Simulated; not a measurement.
Single-point calculation, with input and output: HS

The run: single-point calculation of HS, multiplicity 2. Method and program: UKS r2SCAN0-D4/def2-TZVPP.

The geometry comes from this level: PBE0-D4/def2-TZVP.

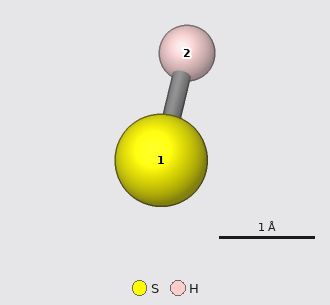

**Figure 1.** The structure (ball-and-stick view, seen at an oblique angle; atoms are numbered from 1 in the order of the input).

Results in brief:

| quantity | value |
| --- | --- |
| outcome | converged |
| total energy | −10849.7884 eV |
| mean-field energy | −10849.7868 eV |
| dispersion energy | −0.0016 eV |
| ⟨S²⟩ | 0.758 |
| SCF solution under orbital rotations | stable |
| hardware | 4 threads of Arm Neoverse N1, 23 GiB of memory available, shared host |
| wall time | 1 s (CPU time 2.3 s) |
| peak memory | 0.42 GiB |

Input file:
```yaml
crystal:
  periodic: [false, false, false]
  atoms:
    - {symbol: S, position_ang: [-2.155648, -0.861944, 1.047742]}
    - {symbol: H, position_ang: [-1.801703, -2.080442, 0.599303]}
basis:
  gaussian: {orbitals: def2-TZVPP}
magnetization: {spin_polarized: true, initial_magnetization: 1}
hamiltonian: {xc: {name: r2SCAN0}, dispersion: d4}
```

Launch command:
```bash
dft run in.yaml --threads 4 --pin off --events-out ev --progress --plain --max-ram 9574MiB
```

Output:
```
Functional definition: r2SCAN0
  name "r2SCAN0"
  cite "Bursch, Neugebauer, Ehlert & Grimme, J. Chem. Phys. 156, 134105 (2022) doi:10.1063/5.0086040"
  cite "Furness, Kaplan, Ning, Perdew & Sun, J. Phys. Chem. Lett. 11, 8208 (2020) doi:10.1021/acs.jpclett.0c02405"
  cite "Furness, Kaplan, Ning, Perdew & Sun, J. Phys. Chem. Lett. 11, 9248 (2020) doi:10.1021/acs.jpclett.0c03077"
  parent r2scan
  parameter a = 0.25
  parameter k0 = 0.174
  parameter k1 = 0.065
  parameter a1 = 4.9479
  exchange = (1 - a)*r2scan_x(k0 = k0, k1 = k1, a1 = a1) + a*exact_x
  correlation = r2scan_c
374 factors; their error is unknown
mean field evaluation 1: about -10849.5618 eV, gradient 6.0e0 eV
mean field evaluation 2: about -10849.7378 eV, gradient 3.1e0 eV
mean field evaluation 4: about -10849.7776 eV, gradient 1.7e-1 eV
mean field evaluation 8: about -10849.7868 eV, gradient 4.4e-3 eV
mean field evaluation 16: about -10849.7868 eV, gradient 1.7e-5 eV
mean field -10849.78678249 eV, -398.7223100068 hartree, gradient 1.7e-5 eV, S^2 0.758185; 0 other end points of the search recorded, 0 dependent functions left out
reference -10849.78678809 eV, -398.7223102125 hartree; 9, 8 occupied and 47, 48 virtual orbitals, 374 factors
Total energy: -10849.78837829 eV, -398.7223686513 hartree
```
